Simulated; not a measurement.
**Run report: CH6CuNO (charge −1), single-point calculation**

- system: CH6CuNO (Cu(NH3)(OMe)), charge −1, multiplicity 2
- method: UKS PBE0-D4/def2-SVP

The geometry comes from this level: PBE-D4/def2-SVP.

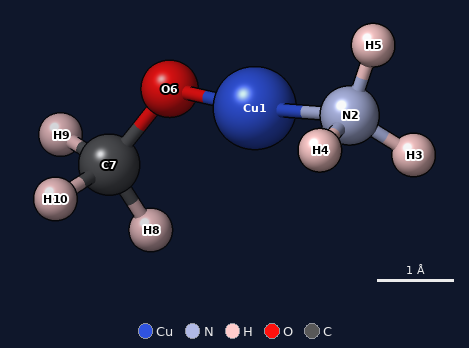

The structure (ball-and-stick view, seen at a tilt; atoms are numbered from 1 in the order of the input). Sticks mark near contacts.

**Input**
```yaml
crystal:
  periodic: [false, false, false]
  atoms:
    - {symbol: Cu, position_ang: [-0.013716, -0.487765, 0.391349]}
    - {symbol: N, position_ang: [0.041318, -0.662187, 2.306859]}
    - {symbol: H, position_ang: [-0.840859, -0.371634, 2.756658]}
    - {symbol: H, position_ang: [0.788533, -0.089695, 2.729402]}
    - {symbol: H, position_ang: [0.214960, -1.635688, 2.603871]}
    - {symbol: O, position_ang: [-0.065593, -0.495952, -1.394094]}
    - {symbol: C, position_ang: [-0.037393, 0.665345, -2.149320]}
    - {symbol: H, position_ang: [-0.914326, 1.356204, -1.996218]}
    - {symbol: H, position_ang: [-0.049636, 0.413242, -3.243161]}
    - {symbol: H, position_ang: [0.876711, 1.308140, -2.005336]}
basis:
  gaussian: {orbitals: def2-SVP}
total_charge: -1
magnetization: {spin_polarized: true, initial_magnetization: 1}
hamiltonian: {xc: pbe0, dispersion: d4}
output: {orbitals: {seedname: orbitals}}
```

Launched with:
```bash
dft run in.yaml --threads 2 --pin off --events-out ev --progress --plain --max-ram 32768MiB --backend cpu
```

**Output**
```
Functional definition: PBE0
  name "PBE0"
  cite "Adamo & Barone, J. Chem. Phys. 110, 6158 (1999) doi:10.1063/1.478522"
  cite "Perdew, Burke & Ernzerhof, Phys. Rev. Lett. 77, 3865 (1996) doi:10.1103/PhysRevLett.77.3865"
  parent pbe
  parameter a = 0.25
  parameter kappa = 0.804
  parameter beta = 0.06672455060314922
  exchange = (1 - a)*pbe_x(kappa = kappa, mu = beta*pi^2/3) + a*exact_x
  correlation = pbe_c(beta = beta)
1078 factors; integrals over basis functions are off by at most 1.2e-3 eV
mean field evaluation 1: about -49286.6531 eV, gradient 2.9e1 eV
mean field evaluation 2: about -49282.0353 eV, gradient 4.8e1 eV
mean field evaluation 4: about -49290.0314 eV, gradient 2.4e0 eV
mean field evaluation 8: about -49290.3385 eV, gradient 2.8e-1 eV
mean field evaluation 16: about -49290.3389 eV, gradient 2.8e-3 eV
mean field -49290.33893737 eV, -1811.3865457566 hartree, gradient 5.6e-5 eV, S^2 0.754384; 0 other end points of the search recorded, 0 dependent functions left out
reference -49290.33898627 eV, -1811.3865475538 hartree; 29, 28 occupied and 74, 75 virtual orbitals, 1078 factors
Total energy: -49290.48107587 eV, -1811.3917692501 hartree
```

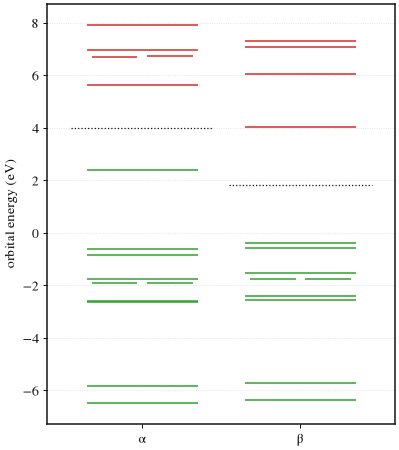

Orbital energies near the frontier for α and β spins; the dotted line parts filled from empty levels, and levels within 0.02 eV of each other stand side by side. α: highest filled 2.39 eV, lowest empty 5.62 eV, 3.23 eV apart; β: highest filled −0.38 eV, lowest empty 4.01 eV, 4.39 eV apart.

**Key numbers**

- outcome: converged
- total energy: −49290.4811 eV
- mean-field energy: −49290.3390 eV
- dispersion energy: −0.1421 eV
- ⟨S²⟩: 0.754
- SCF solution under orbital rotations: stable
- HOMO (either spin): 2.39 eV
- LUMO (either spin): 4.01 eV
- hardware: 2 CPU threads, shared host
- wall time: 4.6 s (CPU time 7.9 s)
- peak memory: 0.37 GiB

**Notes**

The highest filled orbital lies above zero: either the extra electron isn't bound at this level, or the self-interaction error of the functional lifts the level.

Hardware: 2 threads of AMD EPYC 7R13. The machine was shared, and the program was a development build.
